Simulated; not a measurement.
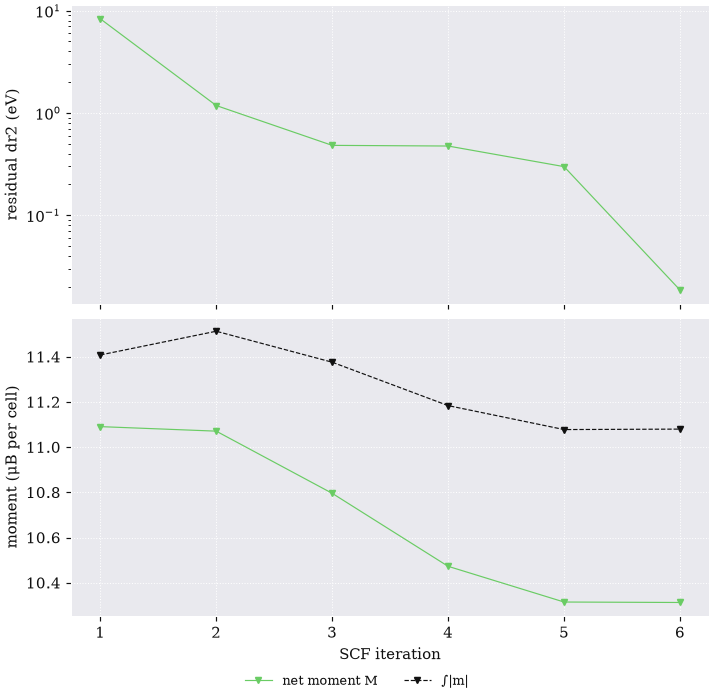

Figure. SCF iterations of a calculation: density residual dr2, magnetic moments. Co (P1, 6 atoms in the cell); DFT PBEsol, scalar-relativistic, plane waves, PAW; cutoff 420 eV, 10×10×10 k-mesh, Gaussian smearing of 0.15 eV, collinear spins. dr2 is the charge part; the magnetisation has a residual of its own.

It did not finish: the time limit cut it off after 6 iterations. The residual is still falling at the last step (down to 0.018). The residual starts near 8 and ends near 0.018 eV. The net moment goes from 11.1 to 10.3 μB per cell, though in an unconverged run this needn't be final.

Time and hardware: the PBEsol single point behind this was stopped at its time limit after 3.7 min of wall time on 2 threads of Arm Neoverse V1. Shared host; development build.
